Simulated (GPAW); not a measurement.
# WO3 (Pm-3m): changed settings of a GW run in GPAW

A base run on WO3 (Pm-3m), then changed inputs.

Calculated with GPAW 26.7.0; LDA and many-body steps on it, plane waves.

## (1) The starting structure

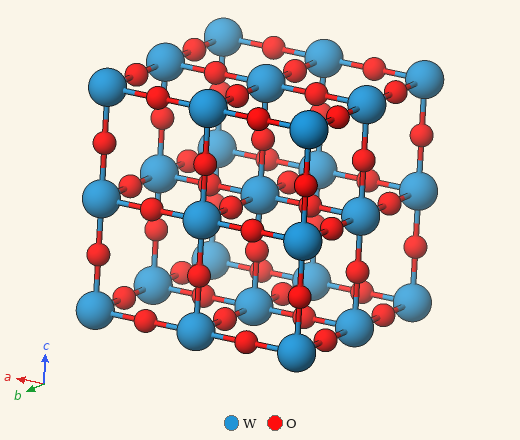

The starting structure, seen from a free direction (tungsten blue, oxygen red). 2×2×2 cells are drawn. Some periodic images of atoms are drawn too.

Structure file:

```xyz
4
Lattice="3.8062 0.0000 0.0000 0.0000 3.8062 0.0000 0.0000 0.0000 3.8062" Properties=species:S:1:pos:R:3 pbc="T T T"
W     0.0000    0.0000    0.0000
O     0.0000    0.0000    1.9031
O     0.0000    1.9031    0.0000
O     1.9031    0.0000    0.0000
```

The cell and positions are those that the Materials Project relaxed with its own functionals (PBE, PBE+U or r2SCAN), kept fixed. Spin-orbit coupling is left out unless a step names it.

## (2) Base

This step: GPAW 26.7.0; G0W0 on LDA, plane waves, PAW.

Now the one-shot GW correction: screening in the RPA, then the self-energy of the levels asked for.

The input, run.py:

```python
import json
import numpy as np
from gpaw.mpi import world
from gpaw.response.g0w0 import G0W0

gw = G0W0('full.gpw',
    filename='gw',
    kpts=[0, 9],
    bands=(14, 18),
    ecut=60,
    nbands=58,
    integrate_gamma='WS',
    ppa=True)
gw.calculate()
res = {mode: {k: v for k, v in r.items() if k != 'sigma_eskwn'}
       for mode, r in gw.all_results.items()}

if world.rank == 0:
    with open('result.json', 'w') as f:
        json.dump(res, f, default=lambda x: x.tolist())
```

The run is started by

```sh
$ mpirun -n 4 gpaw python run.py
```

Numbers of over 12 decimals in the logs are rounded to 6 here.

Output:

```text
Using integrator: PointIntegrator
FrequencyGridDescriptor(from 0.000+0.000j to 0.000+27.211j eV, 2 points)
Nonperiodic BCs:  [False False False]
Using integrator: PointIntegrator
FrequencyGridDescriptor(from 0.000+0.000j to 0.000+27.211j eV, 2 points)
Nonperiodic BCs:  [False False False]
  ___  _ _ _
 |   || | | |
 | | || | | |
 |__ ||_____|
 |___|

BZ k-points: Symmetries present (total): 48

  [... matrices ...]
64 k-points: 4 x 4 x 4 Monkhorst-Pack grid + [1/8,1/8,1/8]
10 k-points in the irreducible part of the Brillouin zone
       k-points in crystal coordinates                weights
   0:     0.00000000    0.00000000    0.00000000          1/64
   1:     0.25000000    0.00000000    0.00000000          6/64
   2:     0.25000000    0.25000000    0.00000000         12/64
   3:     0.25000000    0.25000000    0.25000000          8/64
   4:     0.50000000    0.00000000    0.00000000          3/64
   5:     0.50000000    0.25000000    0.00000000         12/64
   6:     0.50000000    0.25000000    0.25000000         12/64
   7:     0.50000000    0.50000000    0.00000000          3/64
   8:     0.50000000    0.50000000    0.25000000          6/64
   9:     0.50000000    0.50000000    0.50000000          1/64

Distributing spins, k-points and bands (1 x 2 x 4) over 4 processes
Number of blocks: 1

Quasi particle states:
k-points (IBZ indices): [0, 9]
Band range: (14, 18)
  [... matrices ...]
Computational parameters:
Plane wave cut-off: 60 eV
Number of bands: 58
Coulomb cutoff: None
Broadening: 0.1 eV

fxc modes: GW
Kernel: RPA
Using Godby-Needs plasmon-pole approximation:
  Fitting energy: i*E0, E0 = 1.000 Hartree
Summing all q:

Calculating screened Coulomb potential
No Coulomb truncation
FrequencyGridDescriptor(from 0.000+0.000j to 0.000+27.211j eV, 2 points)
Removing empty qpoint cache files...

Calculating chi0 body with:
    Ground state adapter containing:
    Number of spins: 1
    Number of kpoints: 64
    Number of irreducible kpoints: 10
    Number of completely occupied states: 16
    Number of partially occupied states: 16
    Occupied states memory: 3.375 M / cpu

    Linear response parametrization:
    q_c: [0.0, 0.0, 0.0]
    Number of frequency points: 2
    Planewave cutoff: 60.0
    Number of bands: 58
    Number of planewaves: 57
    Broadening (eta): 1e-06
    comm.size: 4
    kncomm.size: 4
    blockcomm.size: 1

    Memory estimate of potentially large arrays:
        chi0_wGG: 0.099152 M / cpu
Integrating chi0 body.

Symmetries of q_c:
    Direct symmetries (Uq -> q): 48
    Indirect symmetries (TUq -> q): 0
In total 48 allowed symmetries.

  [... matrices ...]
10 groups of equivalent kpoints. 84.375% reduction.

Integral kind: response function
Integrating chi0 head and wings.

Symmetries of q_c:
    Direct symmetries (Uq -> q): 48
    Indirect symmetries (TUq -> q): 0
In total 48 allowed symmetries.

  [... matrices ...]
10 groups of equivalent kpoints. 84.375% reduction.

Integral kind: response function wings

Calculating chi0 body with:
    Ground state adapter containing:
    Number of spins: 1
    Number of kpoints: 64
    Number of irreducible kpoints: 10
    Number of completely occupied states: 16
    Number of partially occupied states: 16
    Occupied states memory: 3.375 M / cpu

    Linear response parametrization:
[... the further q-points ...]

Results:
f:      Occupation numbers
eps:     KS-eigenvalues [eV]
vxc:     KS vxc [eV]
exx:     Exact exchange [eV]
sigma:   Self-energies [eV]
dsigma:  Self-energy derivatives
Z:       Renormalization factors
qp:      QP-energies [eV]

k-point 0 (0): (0.000, 0.000, 0.000)                GW
band       f     eps     vxc     exx   sigma  dsigma       Z      qp
                                                                   GW
  14   1.000   1.694 -21.649 -26.205   5.098  -0.313   0.761   2.107
  15   1.000   1.694 -21.649 -26.205   5.098  -0.313   0.761   2.107
  16   0.000   3.262 -20.539 -15.518  -3.224  -0.234   0.810   4.719
  17   0.000   3.262 -20.539 -15.518  -3.224  -0.234   0.810   4.719

k-point 1 (9): (0.500, 0.500, 0.500)                GW
band       f     eps     vxc     exx   sigma  dsigma       Z      qp
                                                                   GW
  14   1.000   2.767 -21.599 -26.297   5.307  -0.340   0.747   3.222
  15   1.000   2.767 -21.599 -26.297   5.307  -0.340   0.747   3.221
  16   0.000   8.201 -24.000 -16.924  -4.658  -0.288   0.776  10.078
  17   0.000   8.201 -24.000 -16.924  -4.658  -0.288   0.776  10.077
```

Run time: 17 s. Hardware: 4 MPI ranks of Arm Neoverse V2, shared host; peak memory 1.4 GiB.

This step gave:

```
G0W0 gap on the points computed              : 1.497 eV
least direct G0W0 gap on the computed points : 2.612 eV
Z at the valence top                         : 0.7465
Z at the conduction bottom                   : 0.8104
starting gap on the mesh                     : 0.4947 eV
k of the valence top                         : 0.5, 0.5, 0.5
k of the conduction bottom                   : 0, 0, 0
```

The gap on the mesh goes from 0.49 eV to 1.50 eV, a correction of +1.00 eV.

## (3) Fit frequency of the plasmon pole

run.py: that of step 2 with these lines changed.

```diff
@@ -9,6 +9,7 @@
     bands=(14, 18),
-    ecut=60,
-    nbands=58,
+    ecut=80,
+    nbands=89,
     integrate_gamma='WS',
-    ppa=True)
+    ppa=True,
+    E0=15.0)
 gw.calculate()
```

The run is started by

```sh
$ mpirun -n 4 gpaw python run.py
```

Output:

```text
Using integrator: PointIntegrator
FrequencyGridDescriptor(from 0.000+0.000j to 0.000+15.000j eV, 2 points)
Nonperiodic BCs:  [False False False]
Using integrator: PointIntegrator
FrequencyGridDescriptor(from 0.000+0.000j to 0.000+15.000j eV, 2 points)
Nonperiodic BCs:  [False False False]
  ___  _ _ _
 |   || | | |
 | | || | | |
 |__ ||_____|
 |___|

BZ k-points: Symmetries present (total): 48

  [... matrices ...]
64 k-points: 4 x 4 x 4 Monkhorst-Pack grid + [1/8,1/8,1/8]
10 k-points in the irreducible part of the Brillouin zone
       k-points in crystal coordinates                weights
   0:     0.00000000    0.00000000    0.00000000          1/64
   1:     0.25000000    0.00000000    0.00000000          6/64
   2:     0.25000000    0.25000000    0.00000000         12/64
[...]
8:     0.50000000    0.50000000    0.25000000          6/64
   9:     0.50000000    0.50000000    0.50000000          1/64

Distributing spins, k-points and bands (1 x 2 x 4) over 4 processes
Number of blocks: 1

Quasi particle states:
k-points (IBZ indices): [0, 9]
Band range: (14, 18)
  [... matrices ...]
Computational parameters:
Plane wave cut-off: 80 eV
Number of bands: 89
Coulomb cutoff: None
Broadening: 0.1 eV

fxc modes: GW
Kernel: RPA
Using Godby-Needs plasmon-pole approximation:
  Fitting energy: i*E0, E0 = 0.551 Hartree
Summing all q:

Calculating screened Coulomb potential
No Coulomb truncation
FrequencyGridDescriptor(from 0.000+0.000j to 0.000+15.000j eV, 2 points)
Removing empty qpoint cache files...

Calculating chi0 body with:
    Ground state adapter containing:
    Number of spins: 1
    Number of kpoints: 64
    Number of irreducible kpoints: 10
    Number of completely occupied states: 16
    Number of partially occupied states: 16
[...]
Number of frequency points: 2
    Planewave cutoff: 80.0
    Number of bands: 89
    Number of planewaves: 81
    Broadening (eta): 1e-06
    comm.size: 4
    kncomm.size: 4
    blockcomm.size: 1

    Memory estimate of potentially large arrays:
        chi0_wGG: 0.200226 M / cpu
Integrating chi0 body.

Symmetries of q_c:
    Direct symmetries (Uq -> q): 48
    Indirect symmetries (TUq -> q): 0
In total 48 allowed symmetries.

  [... matrices ...]
10 groups of equivalent kpoints. 84.375% reduction.

Integral kind: response function
Integrating chi0 head and wings.

Symmetries of q_c:
    Direct symmetries (Uq -> q): 48
    Indirect symmetries (TUq -> q): 0
In total 48 allowed symmetries.

  [... matrices ...]
10 groups of equivalent kpoints. 84.375% reduction.

Integral kind: response function wings

Calculating chi0 body with:
    Ground state adapter containing:
    Number of spins: 1
    Number of kpoints: 64
    Number of irreducible kpoints: 10
    Number of completely occupied states: 16
    Number of partially occupied states: 16
    Occupied states memory: 3.375 M / cpu

    Linear response parametrization:
[... the further q-points ...]

Results:
f:      Occupation numbers
eps:     KS-eigenvalues [eV]
vxc:     KS vxc [eV]
exx:     Exact exchange [eV]
sigma:   Self-energies [eV]
dsigma:  Self-energy derivatives
Z:       Renormalization factors
qp:      QP-energies [eV]

k-point 0 (0): (0.000, 0.000, 0.000)                GW
band       f     eps     vxc     exx   sigma  dsigma       Z      qp
                                                                   GW
  14   1.000   1.694 -21.649 -26.205   4.992  -0.374   0.728   2.011
  15   1.000   1.694 -21.649 -26.205   4.992  -0.374   0.728   2.011
  16   0.000   3.262 -20.539 -15.518  -3.364  -0.276   0.784   4.561
[...]
k-point 1 (9): (0.500, 0.500, 0.500)                GW
band       f     eps     vxc     exx   sigma  dsigma       Z      qp
                                                                   GW
[...]
16   0.000   8.201 -24.000 -16.924  -4.933  -0.401   0.714   9.730
  17   0.000   8.201 -24.000 -16.924  -4.933  -0.401   0.714   9.730
```

Wall time 24 s (4 MPI ranks); peak memory 1.3 GiB.

Numbers from this step:

| Property | Result |
| --- | --- |
| G0W0 gap on the points computed | 1.428 eV |
| least direct G0W0 gap on the computed points | 2.550 eV |
| Z at the valence top | 0.7188 |
| Z at the conduction bottom | 0.7839 |
| starting gap on the mesh | 0.4947 eV |
| k of the valence top | 0.5, 0.5, 0.5 |
| k of the conduction bottom | 0, 0, 0 |

Against G0W0 in GPAW (4×4×4 mesh, 58 bands, screening to 60 eV, Godby-Needs plasmon pole), the gap moves by −0.068 eV.

## (4) Response cutoff of 2 eV

run.py: that of step 3 with these lines changed.

```diff
@@ -9,7 +9,6 @@
     bands=(14, 18),
-    ecut=80,
-    nbands=89,
+    ecut=2,
+    nbands=36,
     integrate_gamma='WS',
-    ppa=True,
-    E0=15.0)
+    ppa=True)
 gw.calculate()
```

The run is started by

```sh
$ mpirun -n 4 gpaw python run.py
```

Output:

```text
Using integrator: PointIntegrator
FrequencyGridDescriptor(from 0.000+0.000j to 0.000+27.211j eV, 2 points)
Nonperiodic BCs:  [False False False]
Using integrator: PointIntegrator
FrequencyGridDescriptor(from 0.000+0.000j to 0.000+27.211j eV, 2 points)
Nonperiodic BCs:  [False False False]
  ___  _ _ _
 |   || | | |
 | | || | | |
 |__ ||_____|
 |___|

BZ k-points: Symmetries present (total): 48

  [... matrices ...]
64 k-points: 4 x 4 x 4 Monkhorst-Pack grid + [1/8,1/8,1/8]
10 k-points in the irreducible part of the Brillouin zone
       k-points in crystal coordinates                weights
   0:     0.00000000    0.00000000    0.00000000          1/64
   1:     0.25000000    0.00000000    0.00000000          6/64
   2:     0.25000000    0.25000000    0.00000000         12/64
[...]
8:     0.50000000    0.50000000    0.25000000          6/64
   9:     0.50000000    0.50000000    0.50000000          1/64

Distributing spins, k-points and bands (1 x 2 x 4) over 4 processes
Number of blocks: 1

Quasi particle states:
k-points (IBZ indices): [0, 9]
Band range: (14, 18)
  [... matrices ...]
Computational parameters:
Plane wave cut-off: 2 eV
Number of bands: 36
Coulomb cutoff: None
Broadening: 0.1 eV

fxc modes: GW
Kernel: RPA
Using Godby-Needs plasmon-pole approximation:
  Fitting energy: i*E0, E0 = 1.000 Hartree
Summing all q:

Calculating screened Coulomb potential
No Coulomb truncation
FrequencyGridDescriptor(from 0.000+0.000j to 0.000+27.211j eV, 2 points)
Removing empty qpoint cache files...

Calculating chi0 body with:
    Ground state adapter containing:
    Number of spins: 1
    Number of kpoints: 64
    Number of irreducible kpoints: 10
    Number of completely occupied states: 16
    Number of partially occupied states: 16
    Occupied states memory: 3.375 M / cpu

    Linear response parametrization:
    q_c: [0.0, 0.0, 0.0]
    Number of frequency points: 2
    Planewave cutoff: 2.0
    Number of bands: 36
    Number of planewaves: 1
    Broadening (eta): 1e-06
    comm.size: 4
    kncomm.size: 4
    blockcomm.size: 1

    Memory estimate of potentially large arrays:
        chi0_wGG: 3.0517578125e-05 M / cpu
Integrating chi0 body.

Symmetries of q_c:
    Direct symmetries (Uq -> q): 48
    Indirect symmetries (TUq -> q): 0
In total 48 allowed symmetries.

  [... matrices ...]
10 groups of equivalent kpoints. 84.375% reduction.

Integral kind: response function
Integrating chi0 head and wings.

Symmetries of q_c:
    Direct symmetries (Uq -> q): 48
    Indirect symmetries (TUq -> q): 0
In total 48 allowed symmetries.

  [... matrices ...]
10 groups of equivalent kpoints. 84.375% reduction.

Integral kind: response function wings

Calculating chi0 body with:
    Ground state adapter containing:
    Number of spins: 1
    Number of kpoints: 64
    Number of irreducible kpoints: 10
    Number of completely occupied states: 16
    Number of partially occupied states: 16
    Occupied states memory: 3.375 M / cpu

    Linear response parametrization:
    q_c: [0.25, 0.0, 0.0]
    Number of frequency points: 2
    Planewave cutoff: 2.0
    Number of bands: 36
    Number of planewaves: 1
    Broadening (eta): 1e-06
    comm.size: 4
    kncomm.size: 4
    blockcomm.size: 1

    Memory estimate of potentially large arrays:
        chi0_wGG: 3.0517578125e-05 M / cpu
Integrating chi0 body.

Symmetries of q_c:
    Direct symmetries (Uq -> q): 8
    Indirect symmetries (TUq -> q): 0
In total 8 allowed symmetries.

  [... matrices ...]
24 groups of equivalent kpoints. 62.5% reduction.

Integral kind: response function

[... 3 further calls ...]

--- the script ended with ---
ValueError: zero-size array to reduction operation maximum which has no identity
```

Wall time 15 s (4 MPI ranks); peak memory 1 GiB.

The run stopped with an error after 15 s.

The program's words: ValueError: zero-size array to reduction operation maximum which has no identity

The fault put into this input: response cutoff of 2 eV.

## (5) Side by side

Times are wall times on 4 MPI ranks of Arm Neoverse V2, shared host, good to a factor of about two.

```csv
run,mesh,bands,screening cutoff (eV),DFT gap (eV),gap on the mesh (eV),direct (eV),time
base,4×4×4,58,60,0.495,1.497,2.612,17 s
fit frequency of the plasmon pole,4×4×4,89,80,0.495,1.428,2.550,24 s
```

## (6) Results

```json
{
  "base": "1.497 eV",
  "fit frequency of the plasmon pole": "1.428 eV",
  "known limits": "not at the basis limit; no spin-orbit coupling; coarse k mesh"
}
```

What this shows: Fit frequency of the plasmon pole: −0.068 eV against base (keys changed: ecut_chi, nbands and E0; the shift is their joint effect). Bands and cutoff are finite, so the gap is not at the basis limit. The miss can reach some tenths of an eV and take either sign; the mesh is an error of its own. These stock PAW sets were not made for GW; the filled d or f shell of W lies in the frozen core, which bears on start and correction. In the G0W0 runs levels were corrected at 2 k points alone, so a gap called «on the mesh» is the least over those, and an edge elsewhere would be missed. The 4×4×4 mesh is coarse for this cell, which bears on the long-range parts of exchange and screening. The many-body steps are scalar-relativistic: spin-orbit coupling is not in them.

[Paths, hosts, dates, memory and timing lines, banners, echoed tables and standing remarks are left out of the program output.]

[Logs are printed without paths, hosts, clocks, repeated set-up lines and the standing remarks that a program may print on its own settings, such as how far it seeks lower states.]

[Runs of the session that timed out or met a known fault of the program may be left out.]

[Hosts, paths, dates, database ids (printed as entryN), source tags and the programs' standing remarks are cut or masked in the printed files.]
